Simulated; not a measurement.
# Phonon branches of HfSiO₄

Hafnon (HfSiO₄) in the tetragonal space group I4₁/amd, a = 6.524 Å and c = 5.923 Å. The plot shows phonons computed with LDA by finite displacements in a 2 × 2 × 2 supercell (a plane-wave cutoff of 420 eV and 6 × 6 × 6 k-points for the unit cell), at the computed lattice constants. The density of states beside it is slightly smoothed.

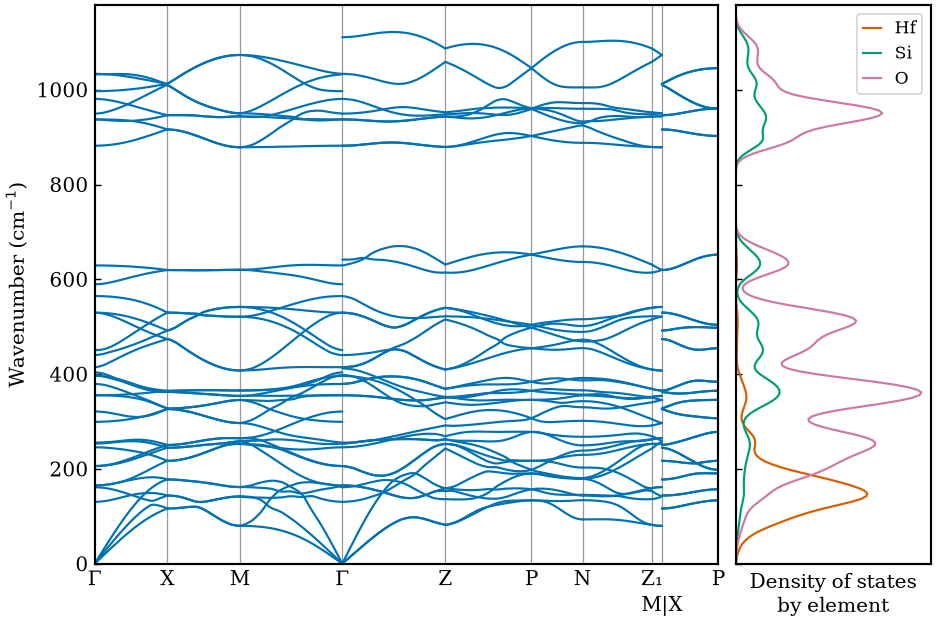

The top of the dispersion is 1122 cm⁻¹, reached between Γ and Z, about 50 % of the way from Γ. Between 670 and 879 cm⁻¹ there are no modes; this gap parts the lower 28 branches from the upper 8. With these modes the heat capacity at 300 K is 67 % of the Dulong–Petit value. The zero-point energy comes to 88 meV per atom. The LO–TO splitting is included. It puts the highest mode at Γ, approached from Z, at 1111 cm⁻¹; without it all modes there would lie at 1033 cm⁻¹ or below. The splitting depends on the direction from which Γ is reached, so some branches jump there.

Run time: 26 min on 1 × NVIDIA GB200 (shared by up to 2 runs) with 18 threads of Arm Neoverse V2, shared host (finite-displacement phonons and thermal conductivity, LDA, HfSiO4, 12 atoms in the unit cell, k-mesh 6×6×6, cutoff 420 eV, supercell 2×2×2, third-order supercell 2×2×2, dense mesh 11×11×11).
